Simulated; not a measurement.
**ScF3 (Pm-3m): H_i (bond centre, by F), q = +1**

One charge state (+1) of a hydrogen interstitial in ScF3 (Pm-3m), run in a cell of 48 host atoms with 1 H put in.

Method: plane-wave PAW DFT, r2SCAN; relaxation and single points of a defect supercell at fixed charge in a uniform background.

**1. The starting structure**

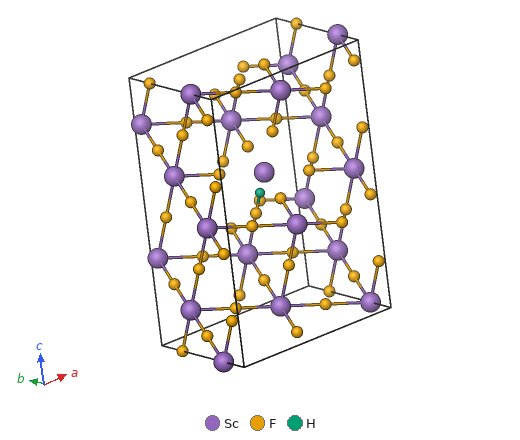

The starting structure, seen slightly off an axis (scandium purple, fluorine orange, hydrogen teal). Some periodic images of atoms are drawn too.

The cell holds 49 atoms: 12 Sc, 36 F and 1 H. Cell: a = 9.012 Å, b = 9.012 Å, c = 11.400 Å, α = 71.6°, β = 71.6°, γ = 66.4°. It derives from ScF3 (space group Pm-3m). Nearest the centre at fractional (0.500, 0.250, 0.500): H49 at 0.00 Å, F14 at 1.01 Å, Sc28 at 1.01 Å, F43 at 2.25 Å, F34 at 2.25 Å, F46 at 2.26 Å, F36 at 2.26 Å, Sc5 at 3.02 Å. The cell carries charge +1.

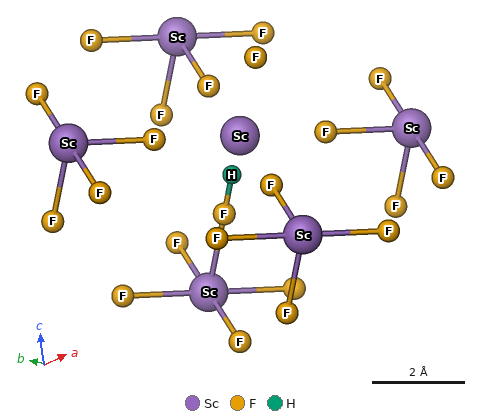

The atoms within 5 Å of the centre. Bonds to atoms that aren't drawn are left out.

Structure file:

```xyz
49
Lattice="-2.8499 4.9362 6.9809 5.6998 0.0000 6.9809 5.6998 9.8723 0.0000" Properties=species:S:1:pos:R:3 pbc="T T T"
Sc    0.0000    0.0000    0.0000
Sc    2.8499    1.6454    2.3270
Sc    5.6998    3.2908    4.6539
Sc    0.0000    3.2908    4.6539
Sc    2.8499    4.9362    6.9809
Sc    5.6998    6.5816    9.3078
F     1.4248    0.8230    1.1635
F     4.2747    2.4683    3.4904
F     7.1246    4.1137    5.8174
F     1.4248    4.1137    5.8174
F     4.2747    5.7591    8.1444
F     4.2747    2.4683   10.4713
F     0.0003    4.9362    3.4904
F     2.8502    6.5816    5.8174
F     2.8502    3.2908    8.1444
F     0.0003    8.2269    8.1444
F     0.0003    4.9362   10.4713
F     2.8502    6.5816   12.7983
F     1.4248    2.4678    3.4904
F     4.2747    4.1132    5.8174
F     7.1246    5.7586    8.1444
F    -1.4251    4.1132    5.8174
F     1.4248    5.7586    8.1444
F     4.2747    7.4040   10.4713
Sc    2.8499    4.9362    0.0000
Sc    5.6998    6.5816    2.3270
Sc    8.5497    8.2269    4.6539
Sc    2.8499    8.2269    4.6539
Sc    5.6998    9.8723    6.9809
Sc    8.5497   11.5177    9.3078
F     4.2747    5.7591    1.1635
F     7.1246    7.4045    3.4904
F     9.9745    9.0499    5.8174
F     4.2747    9.0499    5.8174
F     7.1246   10.6953    8.1444
F     7.1246    7.4045   10.4713
F     2.8502    9.8723    3.4904
F     5.7001   11.5177    5.8174
F     5.7001    8.2269    8.1444
F     2.8502   13.1631    8.1444
F     2.8502    9.8723   10.4713
F     5.7001   11.5177   12.7983
F     4.2747    7.4040    3.4904
F     7.1246    9.0494    5.8174
F     9.9745   10.6948    8.1444
F     1.4248    9.0494    5.8174
F     4.2747   10.6948    8.1444
F     7.1246   12.3402   10.4713
H     2.8554    7.4042    5.2357
```

Screening for the image-charge correction: ε∞ = 2.25, ε0 = 8.33, from a response run on this crystal (DFPT, PBEsol) at that run's own cell.

The cell's shortest repeat is 9.0 Å.

**2. Relaxation, r2SCAN**

Each atom starts 0.05 Å or so off its site in a random direction. Forces are taken at the zone centre alone. The cell holds 1 electron fewer than the neutral one, with a uniform background that keeps it neutral on the whole.

The input, qp1.relax_smeared/input.yaml:

```yaml
crystal:
  lattice:
    - [-2.84989636, 4.93616535, 6.98087791]
    - [5.69979273, 5.0e-08, 6.98087795]
    - [2.84989636, 4.9361653, -4.0e-08]
  atoms:
    - { symbol: Sc, position: [0.0, 0.0, 0.0] }
    - { symbol: Sc, position: [0.0, 0.33333333, 0.33333333] }
    - { symbol: Sc, position: [0.0, 0.66666667, 0.66666667] }
    - { symbol: Sc, position: [0.5, 0.16666667, 0.16666667] }
    - { symbol: Sc, position: [0.5, 0.5, 0.5] }
    - { symbol: Sc, position: [0.5, 0.83333333, 0.83333333] }
    - { symbol: F, position: [2.62e-05, 0.16664047, 0.16669286] }
    - { symbol: F, position: [2.62e-05, 0.4999738, 0.5000262] }
    - { symbol: F, position: [2.62e-05, 0.83330714, 0.83335953] }
    - { symbol: F, position: [0.5000262, 0.33330714, 0.33335953] }
    - { symbol: F, position: [0.5000262, 0.66664047, 0.66669286] }
    - { symbol: F, position: [0.5000262, 0.9999738, 2.62e-05] }
    - { symbol: F, position: [0.4999738, 2.62e-05, 0.5000262] }
    - { symbol: F, position: [0.4999738, 0.33335953, 0.83335953] }
    - { symbol: F, position: [0.4999738, 0.66669286, 0.16669286] }
    - { symbol: F, position: [0.9999738, 0.16669286, 0.66669286] }
    - { symbol: F, position: [0.9999738, 0.5000262, 2.62e-05] }
    - { symbol: F, position: [0.9999738, 0.83335953, 0.33335953] }
    - { symbol: F, position: [0.25, 0.25, 0.24994761] }
    - { symbol: F, position: [0.25, 0.58333333, 0.58328094] }
    - { symbol: F, position: [0.25, 0.91666667, 0.91661427] }
    - { symbol: F, position: [0.75, 0.08333333, 0.08328094] }
    - { symbol: F, position: [0.75, 0.41666667, 0.41661427] }
    - { symbol: F, position: [0.75, 0.75, 0.74994761] }
  supercell: [1, 1, 2]
  defects:
    - { interstitial: { symbol: H, position: [0.499517, 0.250483, 0.500241] } }
total_charge: 1
basis:
  ecutwfc: 500
  xc_grid: 2
hamiltonian:
  xc: r2scan
kpoints:
  mp_grid: { grid: [1, 1, 1] }
scf:
  occupations: { method: fermi_dirac, width: 0.01 }
  max_iter: 100
output:
  forces: true
  charged_corrections: { epsilon: 2.25, static_epsilon: 8.33 }
relax:
  f_tol: 0.01
  max_steps: 80
  random_displacement: { amplitude: 0.05, seed: 7 }
checkpoint:
  write: "../qp1.relax_smeared.run"
  compress: false
  write_wavefunctions: true
  write_every: 100000
```

On the command line:

```console
$ dft run input.yaml --threads 4 --pin off --max-ram 7536MiB --backend cpu --events-out ev --progress --plain --runs-dir out
```

Numbers of over 12 decimals in the logs are rounded to 6 here.

Log:

```text
[... repeated set-up lines and file paths are left out, and long positions are rounded to six places ...]
Engine: dft, x86_64-unknown-linux-gnu
Pseudopotentials: kind: paw
Pseudopotential: Sc, paw, valence charge 11, recommended cutoff 500 eV (meta_gga), Sc.paw
Pseudopotential: F, paw, valence charge 7, recommended cutoff 500 eV (meta_gga), F.paw
Pseudopotential: H, paw, valence charge 1, recommended cutoff 500 eV (meta_gga), H.paw
Functional definition: r2SCAN
  parameter k0 = 0.174
  parameter k1 = 0.065
  parameter a1 = 4.9479
  exchange = r2scan_x(k0 = k0, k1 = k1, a1 = a1)
  correlation = r2scan_c
Crystal: 49 atoms, lattice volume = 785.631 Å³
Basis set: ecut = 500 eV, 19889 PW (Γ), exchange–correlation on 144×144×180 points (8 copies of the dense FFT grid, shifted against one another)
Bands: 241, of which v1, the nominal top of the filled ones, is band 192 counted from 1 (191 counted from 0)
Symmetry: 1 space group operations
k-points: 1
Non-local potential: Sc, projectors of the file, l = 0: 3, l = 1: 2, l = 2: 3, l = 3: 1
Non-local potential: F, projectors of the file, l = 0: 2, l = 1: 2, l = 2: 1
Non-local potential: H, projectors of the file, l = 0: 2, l = 1: 1
PAW form: soft (Blöchl's): semilocal exchange-correlation on the pseudo side does not see the compensation charge
PAW frozen core: Sc, regenerated for the run's functional (the file was generated under x = pbe(κ = 0.804, μ = 0.219515), c = pbe(β = 0.066725))
PAW frozen core: F, regenerated for the run's functional (the file was generated under x = pbe(κ = 0.804, μ = 0.219515), c = pbe(β = 0.066725))
PAW one-centre angular grid: Sc, 590 points (default); XC on 160 Gauss nodes
PAW one-centre angular grid: F, 302 points (default); XC on 160 Gauss nodes
PAW one-centre angular grid: H, 302 points (default); XC on 160 Gauss nodes
Initial density: superposition of atomic densities (neutral atoms scaled as one to the charged cell's electrons: chi_scale 0, normalization atom), corrected by the library's trained network
Initial wavefunctions: pseudopotential atomic-orbital guess
Functional: x = r2scan, c = r2scan; τ floored in thin density (d = 2e-4 eV/Å³)
SCF iter   1: F=—  HF=-54943.145895 eV  |F-HF|=—  |Δ(HF+E_count)|=         —  Δρ=2.44e-2  dr2=5.92e0  dr2_τ=1.65e0  ethr=1.77e-3  ⟨swp⟩=5.0  Hψ=873  notcnv=0  defer=11
preconditioner: auto → Resta (q_TF=auto, 2.421 Å⁻¹)  ε∞=2.8  [insulator: Δε(μ)=6.116 eV  Ē_g=18.524 eV  σ=0.010 eV  W_gap=1.00  n_scr=198 (ndim 8)  ℏωp=25.1 eV  f_vac=0.297  D(μ)=0.00/eV (n_scr^D=0)  ε∞_Penn≈2.8]
SCF iter   2: F=—  HF=-54942.308681 eV  |F-HF|=—  |Δ(HF+E_count)|=   8.37e-1  Δρ=9.69e-3  dr2=6.51e-1  dr2_τ=8.45e-2  ethr=1.54e-3  ⟨swp⟩=3.0  Hψ=478  notcnv=0  defer=45
SCF iter   3: F=—  HF=-54942.167302 eV  |F-HF|=—  |Δ(HF+E_count)|=   1.41e-1  Δρ=3.93e-3  dr2=1.54e-1  dr2_τ=8.24e-3  ethr=1.69e-4  ⟨swp⟩=3.0  Hψ=478  notcnv=0  defer=45
SCF iter   4: F=—  HF=-54942.128720 eV  |F-HF|=—  |Δ(HF+E_count)|=   3.86e-2  Δρ=1.28e-3  dr2=1.79e-2  dr2_τ=1.39e-3  ethr=4.02e-5  ⟨swp⟩=3.0  Hψ=396  notcnv=0  defer=45
SCF iter   5: F=—  HF=-54942.126843 eV  |F-HF|=—  |Δ(HF+E_count)|=   1.88e-3  Δρ=9.44e-4  dr2=5.88e-3  dr2_τ=4.74e-4  ethr=4.65e-6  ⟨swp⟩=3.0  Hψ=478  notcnv=0  defer=45
SCF iter   6: F=—  HF=-54942.125998 eV  |F-HF|=—  |Δ(HF+E_count)|=   8.45e-4  Δρ=2.97e-4  dr2=6.73e-4  dr2_τ=6.66e-5  ethr=1.53e-6  ⟨swp⟩=2.0  Hψ=380  notcnv=0  defer=45
SCF iter   7: F=—  HF=-54942.125973 eV  |F-HF|=—  |Δ(HF+E_count)|=   2.52e-5  Δρ=7.57e-5  dr2=5.98e-5  dr2_τ=3.61e-6  ethr=1.75e-7  ⟨swp⟩=2.0  Hψ=338  notcnv=0  defer=45
SCF iter   8: F=—  HF=-54942.126017 eV  |F-HF|=—  |Δ(HF+E_count)|=   4.49e-5  Δρ=5.18e-5  dr2=1.41e-5  dr2_τ=1.27e-6  ethr=1.56e-8  ⟨swp⟩=3.0  Hψ=388  notcnv=0  defer=45
SCF iter   9: F=-54942.126020 eV  HF=-54942.126019 eV  |F-HF|=1.11e-6  |Δ(HF+E_count)|=   1.91e-6  Δρ=1.29e-5  dr2=1.04e-6  dr2_τ=1.14e-7  ethr=6.51e-10  ⟨swp⟩=3.0  Hψ=881  notcnv=0
SCF 1 converged in 9 iterations: F = -54942.126020 eV  dr2 = 1.04e-6
  greatest PAW one-centre occupation: 1.009 electrons in one spin orbital (limit 2), on the Sc atom at site 27 (counted from 0), in its partial waves of l = 1
relax step   1: F+E_penalty+E_count = -54942.12602042 eV  Δ(F+E_penalty+E_count) = +0.000e0 eV  max|allowed force component| = 3.214e1 eV/Å  Δτ_max = 0.0000 Å  (9 SCF iters, dr2 threshold 2.50e-6 eV, accepted)
[... the SCF cycles and remarks between the steps are left out from here to the last step ...]
relax step   2: F+E_penalty+E_count = -54949.26987140 eV  Δ(F+E_penalty+E_count) = -7.144e0 eV  max|allowed force component| = 1.426e1 eV/Å  Δτ_max = 0.1366 Å  (6 SCF iters, dr2 threshold 1.00e-4 eV, accepted)
relax step   3: F+E_penalty+E_count = -54952.56608766 eV  Δ(F+E_penalty+E_count) = -3.296e0 eV  max|allowed force component| = 4.693e0 eV/Å  Δτ_max = 0.1786 Å  (6 SCF iters, dr2 threshold 1.00e-4 eV, accepted)
relax step   4: F+E_penalty+E_count = -54953.81357753 eV  Δ(F+E_penalty+E_count) = -1.247e0 eV  max|allowed force component| = 1.137e0 eV/Å  Δτ_max = 0.1885 Å  (6 SCF iters, dr2 threshold 1.00e-4 eV, accepted)
relax step   5: F+E_penalty+E_count = -54954.10698927 eV  Δ(F+E_penalty+E_count) = -2.934e-1 eV  max|allowed force component| = 1.241e0 eV/Å  Δτ_max = 0.2000 Å  (6 SCF iters, dr2 threshold 8.08e-5 eV, accepted)
relax step   6: F+E_penalty+E_count = -54954.49217341 eV  Δ(F+E_penalty+E_count) = -3.852e-1 eV  max|allowed force component| = 1.585e0 eV/Å  Δτ_max = 0.1947 Å  (6 SCF iters, dr2 threshold 9.63e-5 eV, accepted)
relax step   7: F+E_penalty+E_count = -54954.99233486 eV  Δ(F+E_penalty+E_count) = -5.002e-1 eV  max|allowed force component| = 1.784e0 eV/Å  Δτ_max = 0.1946 Å  (6 SCF iters, dr2 threshold 1.00e-4 eV, accepted)
relax step   8: F+E_penalty+E_count = -54955.51481679 eV  Δ(F+E_penalty+E_count) = -5.225e-1 eV  max|allowed force component| = 1.466e0 eV/Å  Δτ_max = 0.1946 Å  (6 SCF iters, dr2 threshold 1.00e-4 eV, accepted)
relax step   9: F+E_penalty+E_count = -54956.05794855 eV  Δ(F+E_penalty+E_count) = -5.431e-1 eV  max|allowed force component| = 1.837e0 eV/Å  Δτ_max = 0.1945 Å  (6 SCF iters, dr2 threshold 1.00e-4 eV, accepted)
relax step  10: F+E_penalty+E_count = -54956.35897553 eV  Δ(F+E_penalty+E_count) = -3.010e-1 eV  max|allowed force component| = 1.105e0 eV/Å  Δτ_max = 0.1950 Å  (6 SCF iters, dr2 threshold 1.00e-4 eV, accepted)
relax step  11: F+E_penalty+E_count = -54956.52982118 eV  Δ(F+E_penalty+E_count) = -1.708e-1 eV  max|allowed force component| = 4.495e-1 eV/Å  Δτ_max = 0.2000 Å  (6 SCF iters, dr2 threshold 1.00e-4 eV, accepted)
relax step  12: F+E_penalty+E_count = -54956.62787811 eV  Δ(F+E_penalty+E_count) = -9.806e-2 eV  max|allowed force component| = 1.710e-1 eV/Å  Δτ_max = 0.2000 Å  (6 SCF iters, dr2 threshold 3.34e-5 eV, accepted)
relax step  13: F+E_penalty+E_count = -54956.66395695 eV  Δ(F+E_penalty+E_count) = -3.608e-2 eV  max|allowed force component| = 3.239e-1 eV/Å  Δτ_max = 0.2000 Å  (7 SCF iters, dr2 threshold 4.23e-6 eV, accepted)
relax step  14: F+E_penalty+E_count = -54956.67493696 eV  Δ(F+E_penalty+E_count) = -1.098e-2 eV  max|allowed force component| = 3.475e-1 eV/Å  Δτ_max = 0.0565 Å  (6 SCF iters, dr2 threshold 1.52e-5 eV, accepted)
relax step  15: F+E_penalty+E_count = -54956.70196989 eV  Δ(F+E_penalty+E_count) = -2.703e-2 eV  max|allowed force component| = 7.518e-2 eV/Å  Δτ_max = 0.0772 Å  (5 SCF iters, dr2 threshold 1.00e-4 eV, accepted)
relax step  16: F+E_penalty+E_count = -54956.69766700 eV  Δ(F+E_penalty+E_count) = +4.303e-3 eV  max|allowed force component| = 2.154e-1 eV/Å  Δτ_max = 0.0449 Å  (8 SCF iters, dr2 threshold 3.53e-7 eV, rejected (line search))
relax step  17: F+E_penalty+E_count = -54956.70406799 eV  Δ(F+E_penalty+E_count) = -2.098e-3 eV  max|allowed force component| = 3.765e-2 eV/Å  Δτ_max = 0.0225 Å  (8 SCF iters, accepted)
relax step  18: F+E_penalty+E_count = -54956.70427744 eV  Δ(F+E_penalty+E_count) = -2.095e-4 eV  max|allowed force component| = 2.958e-2 eV/Å  Δτ_max = 0.0155 Å  (7 SCF iters, accepted)
relax step  19: F+E_penalty+E_count = -54956.70437146 eV  Δ(F+E_penalty+E_count) = -9.402e-5 eV  max|allowed force component| = 5.700e-3 eV/Å  Δτ_max = 0.0033 Å  (5 SCF iters, dr2 threshold 2.19e-7 eV, accepted)
iter 1 solved again at ethr=3.25e-11 eV; its pass at ethr=3.10e-3 eV (dr2=1.25e-7 eV) is discarded
SCF iter   1: F=—  HF=-54956.704371 eV  |F-HF|=—  |Δ(HF+E_count)|=         —  Δρ=4.36e-6  dr2=1.25e-7  dr2_τ=1.06e-8  ethr=3.25e-11  ⟨swp⟩=1.0  Hψ=664  notcnv=0  defer=42
SCF iter   2: F=-54956.704371 eV  HF=-54956.704371 eV  |F-HF|=1.83e-8  |Δ(HF+E_count)|=   2.71e-8  Δρ=2.29e-6  dr2=4.80e-8  dr2_τ=3.10e-9  ethr=2.60e-11  ⟨swp⟩=3.0  Hψ=714  notcnv=0
SCF 20 converged in 2 iterations: F = -54956.704371 eV  dr2 = 4.80e-8
relax step  20: F+E_penalty+E_count = -54956.70437148 eV  Δ(F+E_penalty+E_count) = -2.381e-8 eV  max|allowed force component| = 5.694e-3 eV/Å  Δτ_max = 0.0000 Å  (2 SCF iters, accepted)
NSCF: frozen V_eff on 1 k-points
the band table was solved once a step of the walk had ended and its energy, with any forces and stress, was formed, with the checks that follow a solve (894 applications of the Hamiltonian). They found nothing against the state; [...]
iter 1 solved again at ethr=1.25e-11 eV; its pass at ethr=3.10e-3 eV (dr2=4.80e-8 eV) is discarded
SCF iter   1: F=—  HF=-54956.704371 eV  |F-HF|=—  |Δ(HF+E_count)|=         —  Δρ=2.29e-6  dr2=4.80e-8  dr2_τ=3.10e-9  ethr=1.25e-11  ⟨swp⟩=1.0  Hψ=664  notcnv=0
SCF iter   2: F=-54956.704371 eV  HF=-54956.704371 eV  |F-HF|=8.80e-9  |Δ(HF+E_count)|=   1.36e-8  Δρ=1.36e-6  dr2=2.26e-8  dr2_τ=9.97e-10  ethr=1.25e-11  ⟨swp⟩=3.0  Hψ=514  notcnv=0
SCF 21 converged in 2 iterations: F = -54956.704371 eV  dr2 = 2.26e-8
NSCF: frozen V_eff on 1 k-points
the band table was solved once a step of the walk had ended and its energy, with any forces and stress, was formed, with the checks that follow a solve (721 applications of the Hamiltonian). They found nothing against the state; [...]
SCF converged after 2 iterations
Free energy (F): -54956.704371 eV
Harris-Foulkes:  -54956.704371 eV  (|F-HF|=8.80e-9)
Internal energy: -54956.704371 eV  (E = F + TS)
E sigma→0 (E₀):  -54956.704371 eV
Fermi energy:    2.578757 eV
--- Per-component energies (eV) ---
  E_band       = -5116.623128
  E_kinetic    = 10640.945868
  E_local      = -40542.099482  (includes V_loc(G=0)·N_el)
  E_nonlocal   = 3523.408572
  E_hartree    = 15334.877050
  E_xc         = -4077.590905
  E_vxc        = -5921.957962  (∫ρ·V_xc dr)
  E_paw        = -18853.407533  (= ΣΔE_a)
  E_vpaw       = -3914.511191  (= ΣTr[D̂ρ^β])
  E_aug_tail   = 0.037336  (compensation charges beyond the density's cutoff)
  E_vtau       = 427.799896  (kinetic-family band-sum trace: ∫τ·v_τ [+ j·A + Jᵃ·Aᵃ] dr)
  E_ewald      = -20978.883281
  E_core_change = -3.991997  (= ΣΔE_core)
  E_smearing   = -0.000000  (= −TS)
  E_closure    = -0.000000  (closes the sum)
  E_deformation_potential = 10.512117  (in the stress; not in F)
  Σ components = -54956.704371   (vs F -54956.704371, Δ=0.00e0)
--- Forces (eV/Å), atoms counted from 1 ---
  atom   1  Sc     0.00021119     0.00184065     0.00026713
  atom   2  Sc     0.00218959     0.00096755     0.00003155
  [... 2 atoms left out ...]
  atom   5  Sc     0.00095394     0.00569672    -0.00309231
  [... 5 atoms left out ...]
  atom  11  F      0.00119697    -0.00076228     0.00080453
  [... 2 atoms left out ...]
  atom  14  F     -0.00091541     0.00042493     0.00072053
  [... 13 atoms left out ...]
  atom  28  Sc    -0.00302131    -0.00264086     0.00377700
  [... 5 atoms left out ...]
  atom  34  F      0.00456477     0.00238427     0.00319604
  [... 1 atom left out ...]
  atom  36  F     -0.00295990    -0.00130978    -0.00215215
  atom  37  F     -0.00005764     0.00239818    -0.00160484
  [... 5 atoms left out ...]
  atom  43  F      0.00256914    -0.00109934    -0.00140339
  [... 2 atoms left out ...]
  atom  46  F     -0.00199100     0.00355192     0.00046872
  [... 2 atoms left out ...]
  atom  49  H      0.00206218    -0.00070570    -0.00138650
  max |Σ_I F_I| component: 9.03e-4 eV/Å
--- Charged-cell corrections in eV (Makov–Payne, q = +1.000 e, ε = 8.330) ---
  F (periodic)     = -54956.704371  (uncorrected; the corrections below are reported, never added to it)
  E_corr1          = +0.264262  (monopole, q²α_M/2εL)
  F Makov-Payne    = -54956.440110  (F + E_corr1; no measured alignment; for a localised charge, not one spread in a band: unchecked)
  no potential alignment in this run, which stands beside a crystal: run the host's input off dft write-host-input, and read the two finished runs by dft place-levels (neither reads a slab, a wire or a sheet, whose cell leaves a vacuum)
--- Band table (eV) ---
  k-point 0: bands = ["-49.0689", "-48.7458", "-48.6561", "-48.5483", [... 233 left out ...] "8.6248", "8.8251", "8.8737", "8.9950"]
--- Relaxed structure (20 steps of the walk, 19 accepted, 0 SCFs on fresh bases) ---
  F+E_penalty+E_count = -54956.70437148 eV   max|allowed force component| = 5.694e-3 eV/Å
  atoms:
    - { symbol: Sc, position: [-0.004865, 0.001636, 0.000391] }
    - { symbol: Sc, position: [0.000914, 0.335947, 0.163140] }
    [... 2 atoms left out ...]
    - { symbol: Sc, position: [0.501077, 0.499588, 0.250298] }
    [... 5 atoms left out ...]
    - { symbol: F, position: [0.502799, 0.660730, 0.338711] }
    [... 2 atoms left out ...]
    - { symbol: F, position: [0.539519, 0.312883, 0.417443] }
    [... 13 atoms left out ...]
    - { symbol: Sc, position: [0.464699, 0.167846, 0.599178] }
    [... 5 atoms left out ...]
    - { symbol: F, position: [0.483259, 0.334758, 0.667996] }
    [... 1 atom left out ...]
    - { symbol: F, position: [0.500041, 1.002202, 0.503017] }
    - { symbol: F, position: [0.508064, -0.004320, 0.750158] }
    [... 5 atoms left out ...]
    - { symbol: F, position: [0.228869, 0.257641, 0.619547] }
    [... 2 atoms left out ...]
    - { symbol: F, position: [0.743925, 0.114237, 0.513210] }
    [... 2 atoms left out ...]
    - { symbol: H, position: [0.693829, 0.207149, 0.445210] }
```

Wall time 2.3 min (4 threads of Intel Xeon Platinum 8259CL at 2.50GHz (Skylake/Cascade Lake), shared host); peak memory 1.4 GiB.

[end of part 1 of 2]

[Logs are printed without paths, hosts, clocks, repeated set-up lines and the standing remarks that a program may print on its own settings, such as how far it seeks lower states.]

[Hosts, paths, dates, database ids (printed as entryN), source tags and the programs' standing remarks are cut or masked in the printed files.]

[A defect's name tells the site on which it was built; relaxed atoms can leave that site.]

[For some hosts the program warned that the k-mesh of the response run may be too coarse for force constants and the static dielectric constant; such warnings are not shown here.]
